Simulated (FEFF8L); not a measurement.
# ScS: extended fine structure at the Sc K edge at several temperatures

ScS in the cubic space group Fm3̄m; a = 5.166 Å. The EXAFS of the Sc atoms was computed with FEFF from the structure: scattering paths within 5.3 Å, amplitude factor 0.9. Left: the oscillations, weighted by k². Right: the size of their Fourier transform over k from 3 to 14.5 1/Å. The nearest neighbours are six S at 2.58 Å, 12 Sc at 3.65 Å and eight S at 4.47 Å.

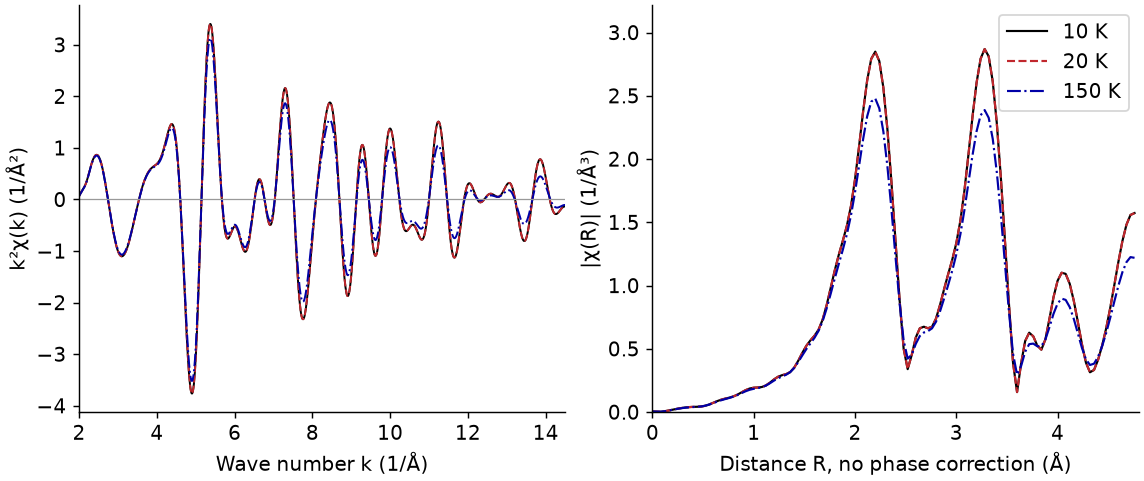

From 10 to 150 K the oscillations between 8 and 12 1/Å shrink to 77 % of their size, and the transform's peak at 3.28 Å, the highest at 10 K, to 83 %. The thermal motion of the atoms smears the distances, which damps the signal more the larger k is. Its size comes from a correlated Debye model with an assumed Debye temperature of 420 K, not from measured or computed vibrations. As all pairs share one Debye temperature, stiff bonds come out too soft and soft ones too stiff. The atoms keep the same mean places at all temperatures: expansion and changes of structure are left out.

Wall times of the underlying runs (FEFF8L, ScS, core hole full), all on 1 thread of Arm Neoverse V2, shared host:

| run | runs | wall time |
| --- | --- | --- |
| EXAFS paths | 1 | 6.1 s |
| EXAFS from stored paths | 2 | 0.04 to 0.05 s each |

Each time is that of one step. Some steps read the files of earlier runs, which need not all be listed here.
